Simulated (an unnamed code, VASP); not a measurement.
# Sr8Cd8F in two plane-wave programs

Aim: how closely do two programs agree when they are given the same cell, functional and k mesh? The structure shown is the end of the VASP relaxation below.

Program: the unnamed code. Level of theory: plane waves, with VASP 6.6.1 beside it; single point at PBEsol. Results are calculated unless marked as measured.

## (1) The starting structure

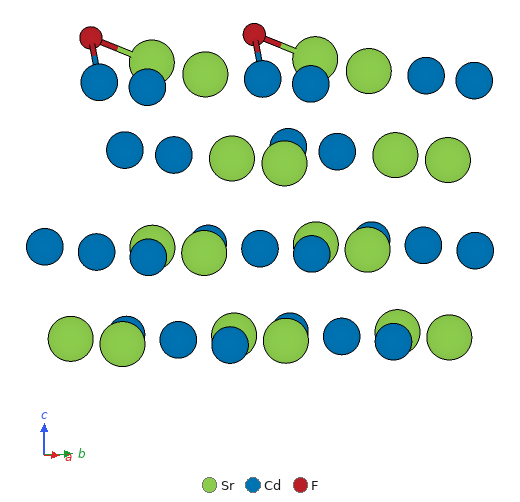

The cell as given, from the side, with the c axis up (strontium green, cadmium blue, fluorine red). 1×2×1 cells are drawn. Bonds to atoms that aren't drawn are left out. Some periodic images of atoms are drawn too.

The cell holds 17 atoms: 8 Sr, 8 Cd and 1 F. Cell: a = 8.006 Å, b = 5.661 Å, c = 23.492 Å, α = 90.0°, β = 90.0°, γ = 90.0°. It derives from SrCd, repeated 2×1×1. The (1 1 0) slab of SrCd, cut from the database cell (so at first; earlier steps may have moved the atoms). Vacuum lies along c.

## (2) VASP: relaxation, PBEsol

This run makes the geometry at which the two programs are then compared.

Lines of VASP's logs that name or quote its potential files are left out.

Contents of INCAR:

```
SYSTEM = Sr8Cd8F
PREC = Normal
ENCUT = 400
EDIFF = 1E-05
NELM = 120
ISMEAR = 0
SIGMA = 0.1
LREAL = Auto
ALGO = Fast
GGA = PS
NBANDS = 121
ISPIN = 2
MAGMOM = 0 0 0 0 0 0 0 0 0 0 0 0 0 0 0.6 0.6 0.6
LORBIT = 11
LWAVE = .FALSE.
LCHARG = .FALSE.
NCORE = 3
IBRION = 2
NSW = 50
ISIF = 2
EDIFFG = -0.04
POTIM = 0.4
MAXMIX = 40
ISYM = 0
```

Contents of POSCAR:

```
Sr8Cd8F
1.0
    8.0060000000      0.0000000000      0.0000000000
    0.0000000000      5.6610968902      0.0000000000
    0.0000000000      0.0000000000     23.4916453353
Sr Cd F
8 8 1
Selective dynamics
Direct
    0.2500000000      0.0000000000      0.3192624400  F F F
    0.7500000000      0.0000000000      0.3192624400  F F F
    0.2500000000      0.5000000000      0.4397541500  F F F
    0.7500000000      0.5000000000      0.4397541500  F F F
    0.2481602446     -0.0005755420      0.5598353898  T T T
    0.7514959935      0.0001403336      0.5599968621  T T T
    0.2480466938      0.4990913696      0.6807444920  T T T
    0.7493115091      0.5045717777      0.6815946514  T T T
    0.0000000000      0.5000000000      0.3192624400  F F F
    0.5000000000      0.5000000000      0.3192624400  F F F
    0.0000000000      0.0000000000      0.4397541500  F F F
    0.5000000000      0.0000000000      0.4397541500  F F F
   -0.0012840529      0.4941775412      0.5603884239  T T T
    0.5002723310      0.4956639073      0.5596641737  T T T
   -0.0001799742     -0.0033376981      0.6806538962  T T T
    0.5002385287      0.0001257221      0.6803065202  T T T
    0.2514832577      0.0864817230      0.7430180582  T T T
```

Contents of KPOINTS:

```
Automatic mesh
0
Gamma
2 3 1
0 0 0
```

The projector-augmented-wave data sets are Sr_sv, Cd and F (PBE family, release 64).

Command:

```sh
> mpirun -np 3 vasp_std
```

Numbers of over 12 decimals in the logs are rounded to 6 here.

Output:

```text
[banner, memory and clock lines left out]
running    3 mpi-ranks, on    1 nodes
 distrk:  each k-point on    3 cores,    1 groups
 distr:  one band on    3 cores,    1 groups

 POSCAR found type information on POSCAR SrCdF
 POSCAR found :  3 types and      17 ions
|                                                                             |
|               ----> ADVICE to this user running VASP <----                  |
|                                                                             |
|     You enforced a specific xc type in the INCAR file but a different       |
|     [... a line on the potential file left out ...]
|     I HOPE YOU KNOW WHAT YOU ARE DOING!                                     |
|                                                                             |

 LDA part: xc-table for (Slater+PW92), standard interpolation
 POSCAR, INCAR and KPOINTS ok, starting setup
 FFT: planning ... GRIDC
 FFT: planning ... GRID_SOFT
 FFT: planning ... GRID
 WAVECAR not read
 entering main loop
       N       E                     dE             d eps       ncg     rms          rms(c)
DAV:   1     0.121596968641E+04    0.12160E+04   -0.72974E+04  2160   0.104E+03
DAV:   2     0.696196912821E+02   -0.11463E+04   -0.11138E+04  2170   0.312E+02
DAV:   3    -0.268598743061E+02   -0.96480E+02   -0.95375E+02  2352   0.746E+01
DAV:   4    -0.345579869168E+02   -0.76981E+01   -0.76071E+01  3128   0.157E+01
DAV:   5    -0.352135245721E+02   -0.65554E+00   -0.65536E+00  3040   0.324E+00    0.484E+01
RMM:   6    -0.313754280489E+02    0.38381E+01   -0.10497E+01  1984   0.779E+00    0.252E+01
RMM:   7    -0.324257137935E+02   -0.10503E+01   -0.31874E+00  2008   0.340E+00    0.149E+01
RMM:   8    -0.322614686236E+02    0.16425E+00   -0.11533E+00  2152   0.198E+00    0.109E+01
RMM:   9    -0.310400524268E+02    0.12214E+01   -0.35432E-01  2213   0.122E+00    0.315E+00
RMM:  10    -0.310498686993E+02   -0.98163E-02   -0.75519E-02  2384   0.515E-01    0.175E+00
RMM:  11    -0.310944929081E+02   -0.44624E-01   -0.32663E-02  2428   0.318E-01    0.106E+00
RMM:  12    -0.311951257961E+02   -0.10063E+00   -0.28607E-02  2504   0.284E-01    0.421E-01
RMM:  13    -0.312648509587E+02   -0.69725E-01   -0.13646E-02  3003   0.165E-01    0.340E-01
RMM:  14    -0.313364680649E+02   -0.71617E-01   -0.11408E-02  3027   0.130E-01    0.312E-01
[...]
RMM:  26    -0.316845862019E+02   -0.76978E-03   -0.95596E-05  1679   0.901E-03    0.655E-03
RMM:  27    -0.316850230288E+02   -0.43683E-03   -0.66739E-05  1426   0.689E-03    0.478E-03
RMM:  28    -0.316852445222E+02   -0.22149E-03   -0.38393E-05  1258   0.543E-03    0.329E-03
RMM:  29    -0.316853549446E+02   -0.11042E-03   -0.19791E-05  1073   0.441E-03    0.244E-03
RMM:  30    -0.316854024658E+02   -0.47521E-04   -0.85912E-06   904   0.353E-03    0.174E-03
RMM:  31    -0.316854482544E+02   -0.45789E-04   -0.79820E-06   912   0.330E-03    0.118E-03
RMM:  32    -0.316854646402E+02   -0.16386E-04   -0.52251E-06   764   0.274E-03    0.851E-04
RMM:  33    -0.316854686430E+02   -0.40028E-05   -0.22453E-06   671   0.245E-03
   1 F= -.31685469E+02 E0= -.31660188E+02  d E =-.316855E+02  mag=    -0.0013
[...]
WARNING in EDDRMM: call to ZHEGV failed, returncode =   6  3     74
[... from here on, the cycles between the ionic steps are left out ...]
  20 F= -.32120476E+02 E0= -.32086337E+02  d E =-.624194E-02  mag=     0.0063
  21 F= -.32121130E+02 E0= -.32087022E+02  d E =-.689579E-02  mag=     0.0018
  22 F= -.32124143E+02 E0= -.32090070E+02  d E =-.301325E-02  mag=    -0.0022
[...]
WARNING in EDDRMM: call to ZHEGV failed, returncode =   8  4     62
[...]
WARNING in EDDRMM: call to ZHEGV failed, returncode =   6  3     89
[...]
WARNING in EDDRMM: call to ZHEGV failed, returncode =   8  4     74
[...]
WARNING in EDDRMM: call to ZHEGV failed, returncode =   8  4     93
  23 F= -.32127141E+02 E0= -.32093116E+02  d E =-.601052E-02  mag=     0.0008
[...]
WARNING in EDDRMM: call to ZHEGV failed, returncode =   6  3     60
  24 F= -.32129383E+02 E0= -.32095476E+02  d E =-.825307E-02  mag=    -0.0015
 curvature: -21.28 expect dE=-0.138E-01 dE for cont linesearch -0.513E-04
 trial: gam= 0.13730 g(F)=  0.646E-03 g(S)=  0.000E+00 ort =-0.107E-03 (trialstep = 0.518E+01)
 search vector abs. value=  0.706E-03
 bond charge predicted
       N       E                     dE             d eps       ncg     rms          rms(c)
DAV:   1    -0.321262068679E+02    0.31727E-02   -0.45161E+00  2114   0.486E+00    0.374E-01
RMM:   2    -0.321189319118E+02    0.72750E-02   -0.70930E-02  2019   0.584E-01    0.390E-01
RMM:   3    -0.321268784850E+02   -0.79466E-02   -0.84393E-03  2128   0.199E-01    0.179E-01
RMM:   4    -0.321307807155E+02   -0.39022E-02   -0.36951E-03  2259   0.112E-01    0.156E-01
RMM:   5    -0.321306708288E+02    0.10989E-03   -0.10061E-03  2325   0.504E-02    0.134E-01
RMM:   6    -0.321300941765E+02    0.57665E-03   -0.47387E-04  2156   0.356E-02    0.639E-02
RMM:   7    -0.321299654488E+02    0.12873E-03   -0.23608E-04  2135   0.282E-02    0.316E-02
RMM:   8    -0.321305937058E+02   -0.62826E-03   -0.10605E-04  1936   0.156E-02    0.273E-02
RMM:   9    -0.321309618420E+02   -0.36814E-03   -0.73096E-05  1811   0.125E-02    0.151E-02
RMM:  10    -0.321311705927E+02   -0.20875E-03   -0.49065E-05  1556   0.982E-03    0.820E-03
RMM:  11    -0.321312099853E+02   -0.39393E-04   -0.17269E-05  1194   0.607E-03    0.605E-03
RMM:  12    -0.321312672714E+02   -0.57286E-04   -0.16456E-05  1190   0.527E-03    0.347E-03
RMM:  13    -0.321312926156E+02   -0.25344E-04   -0.89972E-06  1003   0.410E-03    0.218E-03
RMM:  14    -0.321313074210E+02   -0.14805E-04   -0.67825E-06   887   0.334E-03    0.170E-03
RMM:  15    -0.321313057126E+02    0.17084E-05   -0.38681E-06   830   0.298E-03
  25 F= -.32131306E+02 E0= -.32097280E+02  d E =-.192245E-02  mag=     0.0037
 trial-energy change:   -0.001922  1 .order   -0.001963   -0.003271   -0.000655
 step:   6.6496(harm=  6.4744)  dis= 0.01022  next Energy=   -32.131398 (dE=-0.201E-02)
 reached required accuracy - stopping structural energy minimisation
```

Hardware: 3 MPI ranks of Intel Xeon 6975P-C (Granite Rapids), shared host.

From OUTCAR (step 2):

```text
ion  position               nearest neighbor table
   1  0.250  0.000  0.319-   9 3.47  10 3.47   9 3.47  10 3.47  11 3.47  12 3.47   2 4.00   2 4.00
                             3 4.00   3 4.00
   2  0.750  0.000  0.319-   9 3.47  10 3.47   9 3.47  10 3.47  11 3.47  12 3.47   1 4.00   1 4.00
                             4 4.00   4 4.00
   3  0.250  0.500  0.440-  14 3.46  12 3.47  11 3.47  11 3.47  12 3.47  10 3.47   9 3.47  13 3.48
                             5 3.99   5 4.00   4 4.00   4 4.00   1 4.00   1 4.00
   4  0.750  0.500  0.440-  14 3.45  13 3.46  11 3.47  12 3.47  11 3.47  12 3.47   9 3.47  10 3.47
                             6 4.00   6 4.00   3 4.00   3 4.00   2 4.00   2 4.00
   5  0.248  0.999  0.560-  13 3.44  11 3.45  14 3.46  15 3.47  12 3.47  16 3.48  13 3.49  14 3.49
                             6 3.98   3 3.99   3 4.00   7 4.01   7 4.01   6 4.03
   6  0.751  0.000  0.560-  13 3.43  14 3.45  11 3.46  15 3.46  12 3.47  16 3.47  13 3.48  14 3.49
                             5 3.98   4 4.00   4 4.00   8 4.00   5 4.03   8 4.04
   7  0.248  0.499  0.681-  17 2.76  15 3.45  13 3.46  15 3.47  16 3.47  16 3.48  14 3.49   8 3.99
                             5 4.01   5 4.01   8 4.01
   8  0.749  0.505  0.682-  15 3.43  16 3.44  13 3.48  16 3.48  14 3.49  15 3.51   7 3.99   6 4.00
                             7 4.01   6 4.04
   9  0.000  0.500  0.319-   1 3.47   2 3.47   1 3.47   2 3.47   3 3.47   4 3.47
  10  0.500  0.500  0.319-   1 3.47   2 3.47   1 3.47   2 3.47   3 3.47   4 3.47
  11  0.000  0.000  0.440-   5 3.45   6 3.46   3 3.47   4 3.47   3 3.47   4 3.47   1 3.47   2 3.47

 Found      4 irreducible k-points:

   k-points           NKPTS =      4   k-points in BZ     NKDIM =      4   number of bands    NBANDS=    121

   dimension x,y,z NGX =    40 NGY =   28 NGZ =  120
   dimension x,y,z NGXF=    80 NGYF=   56 NGZF=  240

   ENCUT  =  400.0 eV  29.40 Ry    5.42 a.u.  13.06  9.23 38.31*2*pi/ulx,y,z

   NELECT =     183.0000    total number of electrons

 k-points in reciprocal lattice and weights: Automatic mesh
   0.00000000  0.00000000  0.00000000       0.167
   0.50000000  0.00000000  0.00000000       0.167
   0.00000000  0.33333333  0.00000000       0.333
   0.50000000  0.33333333  0.00000000       0.333

 average (electrostatic) potential at core
       1 -42.3610       2 -42.3531       3 -41.9136       4 -41.9861       5 -41.7761
       6 -41.8641       7 -42.1282       8 -42.3353       9 -42.1372      10 -42.1371
      11 -42.1602      12 -42.1606      13 -42.0940      14 -42.0944      15 -42.2296
      16 -42.2283      17 -80.3746

 E-fermi :  -0.2965

 spin component 1
 k-point     1 :       0.0000    0.0000    0.0000
  band No.  band energies     occupation
    ...
     89      -0.8316      1.00000
     90      -0.7411      1.00000
     91      -0.5316      0.99956
     92      -0.4983      0.99784
     93      -0.3235      0.64867
     94      -0.2670      0.33823
     95      -0.1956      0.07667
     96      -0.1208      0.00647
     97       0.5110      0.00000
     98       0.5151      0.00000
    ...

 k-point     2 :       0.5000    0.0000    0.0000
  band No.  band energies     occupation
    ...
     88      -0.5438      0.99976
     89      -0.4177      0.95669
     90      -0.4064      0.93985
     91      -0.3394      0.72784
     92      -0.2995      0.51668
     93      -0.2876      0.44974
     94      -0.2140      0.12164
     95       0.1914      0.00000
     96       0.2205      0.00000
     97       0.3351      0.00000
    ...

 k-point     3 :       0.0000    0.3333    0.0000
  band No.  band energies     occupation
    ...
     88      -1.4593      1.00000
     89      -1.0830      1.00000
     90      -0.8091      1.00000
     91      -0.6158      1.00000
     92      -0.4789      0.99505
     93      -0.0854      0.00142
     94       0.0751      0.00000
     95       0.1666      0.00000
     96       0.2393      0.00000
     97       0.5367      0.00000
    ...

 k-point     4 :       0.5000    0.3333    0.0000
  band No.  band energies     occupation
    ...
     86      -1.6379      1.00000
     87      -1.0674      1.00000
     88      -1.0486      1.00000
     89      -0.9245      1.00000
     90      -0.8091      1.00000
     91      -0.2113      0.11410
     92      -0.0987      0.00257
     93      -0.0403      0.00015
     94       0.0167      0.00000
     95       0.1651      0.00000
    ...

 spin component 2
 k-point     1 :       0.0000    0.0000    0.0000
  band No.  band energies     occupation
    ...
     89      -0.8314      1.00000
     90      -0.7407      1.00000
     91      -0.5314      0.99955
     92      -0.4981      0.99782
     93      -0.3231      0.64673
     94      -0.2667      0.33654
     95      -0.1951      0.07581
     96      -0.1205      0.00639
     97       0.5112      0.00000
     98       0.5153      0.00000
    ...

 k-point     2 :       0.5000    0.0000    0.0000
  band No.  band energies     occupation
    ...
     88      -0.5435      0.99976
     89      -0.4173      0.95618
     90      -0.4062      0.93952
     91      -0.3391      0.72671
     92      -0.2992      0.51538
     93      -0.2873      0.44839
     94      -0.2136      0.12057
     95       0.1919      0.00000
     96       0.2209      0.00000
     97       0.3354      0.00000
    ...

  Total       -5.7020258     -3.7771409     -3.3024534      0.0024473      0.2065481      0.0040566
  in kB       -8.5804517     -5.6838704     -4.9695570      0.0036826      0.3108152      0.0061044
  external PRESSURE =      -6.4112930 kB  Pullay stress =       0.0000000 kB

  energy-cutoff  :      400.00
  volume of cell :     1064.71
      direct lattice vectors                 reciprocal lattice vectors
     8.006000000  0.000000000  0.000000000     0.124906320  0.000000000  0.000000000
     0.000000000  5.661096890  0.000000000     0.000000000  0.176644212  0.000000000
     0.000000000  0.000000000 23.491645335     0.000000000  0.000000000  0.042568325

 POSITION                                       TOTAL-FORCE (eV/Angst)
 -----------------------------------------------------------------------------------
      2.00150      0.00000      7.50000        -0.000436     -0.002295     -0.038624
      6.00450      0.00000      7.50000        -0.000387      0.005014     -0.005480
      2.00150      2.83055     10.33055        -0.000184     -0.036256     -0.097055
      6.00450      2.83055     10.33055        -0.000819     -0.029264     -0.039056
      2.00222      5.58612     13.10428        -0.003071     -0.007480      0.014494
      6.00386      5.61339     13.11458         0.001334      0.028513      0.013065
      1.99970      2.81045     16.19260         0.002198      0.018599     -0.008538
      6.00372      2.87139     15.98173         0.002380      0.025709     -0.005057
      0.00000      2.83055      7.50000        -0.012971     -0.007275      0.229927
      4.00300      2.83055      7.50000         0.012240     -0.007163      0.229967
      0.00000      0.00000     10.33055         0.003993      0.002235     -0.156412
      4.00300      0.00000     10.33055        -0.004674      0.001812     -0.157724
      0.11084      2.72517     13.34402         0.007146      0.009108     -0.006625
      3.89169      2.72572     13.34557        -0.006091      0.010677     -0.005941
      7.86756      0.02788     15.70560        -0.004368      0.007644      0.020227
      4.14235      0.03061     15.70712         0.006134      0.002116      0.018589
      2.00620      0.69856     17.01085        -0.002424     -0.021695     -0.005757
 -----------------------------------------------------------------------------------
    total drift:                                0.007256      0.041390     -0.016548

  FREE ENERGIE OF THE ION-ELECTRON SYSTEM (eV)
  ---------------------------------------------------
  free  energy   TOTEN  =       -32.1313057126 eV

  energy  without entropy=      -32.0632540470  energy(sigma->0) =      -32.09727988

 reached required accuracy - stopping structural energy minimisation

 total charge
# of ion       s       p       d       tot
------------------------------------------
    1        2.047   5.696   0.179   7.921
    2        2.046   5.696   0.180   7.922
    3        2.039   5.710   0.200   7.949
    4        2.038   5.707   0.199   7.944
    5        2.039   5.717   0.212   7.968
    6        2.037   5.714   0.218   7.968
    7        2.035   5.712   0.208   7.954
    8        2.044   5.704   0.196   7.943
    9        0.641   0.214   9.456  10.312
   10        0.641   0.214   9.456  10.311
   11        0.627   0.259   9.444  10.330
   12        0.627   0.259   9.444  10.330
   13        0.614   0.256   9.448  10.319
   14        0.614   0.257   9.448  10.319
   15        0.641   0.212   9.466  10.319
   16        0.641   0.212   9.466  10.319
   17        1.776   4.319   0.000   6.095
--------------------------------------------------
tot         23.146  51.858  77.221 152.224

 magnetization (x)
# of ion       s       p       d       tot
------------------------------------------
    1        0.000   0.000   0.000   0.000
    2        0.000   0.000   0.000   0.000
    3        0.000   0.000   0.000   0.000
    4        0.000   0.000   0.000   0.000
    5       -0.000   0.000   0.000   0.000
    6        0.000   0.000   0.000   0.000
    7        0.000   0.000   0.000   0.000
    8        0.000   0.000   0.000   0.000
    9       -0.000   0.000  -0.000   0.000
   10       -0.000   0.000  -0.000   0.000
   11       -0.000   0.000  -0.000   0.000
   12       -0.000   0.000  -0.000   0.000
   13       -0.000   0.000  -0.000   0.000
   14       -0.000   0.000  -0.000   0.000
   15        0.000   0.000  -0.000   0.000
   16        0.000   0.000  -0.000   0.000
   17        0.000  -0.000   0.000   0.000
--------------------------------------------------
tot          0.000   0.000   0.000   0.000

[... 2 further parts left out ...]
```

CONTCAR:

```
Sr8Cd8F
   1.00000000000000
     8.0060000000000002    0.0000000000000000    0.0000000000000000
     0.0000000000000000    5.6610968901999996    0.0000000000000000
     0.0000000000000000    0.0000000000000000   23.4916453352999994
  Sr              Cd              F
     8     8     1
Selective dynamics
Direct
     0.2500000000000000    0.0000000000000000    0.3192624400000028   F   F   F
     0.7500000000000000    0.0000000000000000    0.3192624400000028   F   F   F
     0.2500000000000000    0.5000000000000000    0.4397541499999988   F   F   F
     0.7500000000000000    0.5000000000000000    0.4397541499999988   F   F   F
     0.2500901422961840    0.9867561494238051    0.5578271374807171   T   T   T
     0.7499196408876708    0.9915730662585379    0.5582656651370904   T   T   T
     0.2497757430746814    0.4964495016963960    0.6892918425263338   T   T   T
     0.7499025506932214    0.5072135422836017    0.6803152888176264   T   T   T
     0.0000000000000000    0.5000000000000000    0.3192624400000028   F   F   F
     0.5000000000000000    0.5000000000000000    0.3192624400000028   F   F   F
     0.0000000000000000    0.0000000000000000    0.4397541499999988   F   F   F
     0.5000000000000000    0.0000000000000000    0.4397541499999988   F   F   F
     0.0138440579630506    0.4813862633564039    0.5680325984688160   T   T   T
     0.4860965854249147    0.4814823549334560    0.5680984764011017   T   T   T
     0.9827083844977174    0.0049241469653359    0.6685608894264029   T   T   T
     0.5174055550570793    0.0054067089598897    0.6686258291801458   T   T   T
     0.2505865419135078    0.1233961841442072    0.7241234266411007   T   T   T
```

[end of part 1 of 2]

[Lines on the potential files, build, host, timing and source positions are cut from VASP's logs without a mark.]

[Logs are printed without paths, hosts, clocks, repeated set-up lines and the standing remarks that a program may print on its own settings, such as how far it seeks lower states.]

[Hosts, paths, dates, database ids (printed as entryN), source tags and the programs' standing remarks are cut or masked in the printed files.]
